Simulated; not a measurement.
Consider AlP (F-43m), space group F-43m.

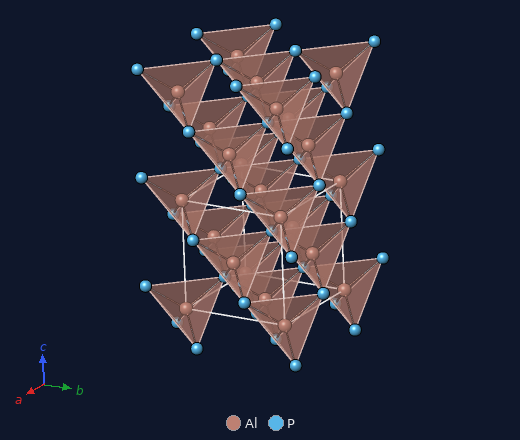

The structure (aluminium pink, phosphorus blue). 1×1×2 conventional cells are drawn. Some periodic images of atoms are drawn too.

```
Al P
1.0
     0.00000    2.75358    2.75358
     2.75358    0.00000    2.75358
     2.75358    2.75358    0.00000
Al P
1 1
Direct
  0.00000 0.00000 0.00000
  0.25000 0.25000 0.25000
```

Level of theory: DFT PBE, scalar-relativistic, plane waves, PAW; PAW set soft_1. Settings: cutoff 420 eV, 12×12×12 k-mesh, fixed occupations, PAW set soft 1.

The database entry behind the starting cell differs from later determinations by our own check (0.1 to 0.3 % short, probably kX units), so it need not match the best structure at ambient conditions.

Predict the Born charge (rows field, columns displacement).

Neutrality makes the Born charges add up to zero. The most electronegative element, P, alone carries negative charge. Mean Born charge (rows field, columns displacement): Al1 2.24, P2 -2.24 e.

Born charge (rows field, columns displacement) (e), principal values of the symmetric part by kind of site:

```csv
atom,atoms with these values,low,middle,high,mean
Al1,1,2.24,2.24,2.24,2.24
P2,1,-2.24,-2.24,-2.24,-2.24
```

In full for P2:

```
-2.24  0.00  0.00
 0.00 -2.24  0.00
 0.00  0.00 -2.24
```

The run (DFPT phonons, PBE, AlP, 2 atoms, k-mesh 12×12×12, cutoff 420 eV) took 13 s on 4 threads of Arm Neoverse V2, shared host.

[Logs are printed without paths, hosts, clocks, repeated set-up lines and the standing remarks that a program may print on its own settings, such as how far it seeks lower states.]

[Hosts, paths, dates, database ids (printed as entryN), source tags and the programs' standing remarks are cut or masked in the printed files.]
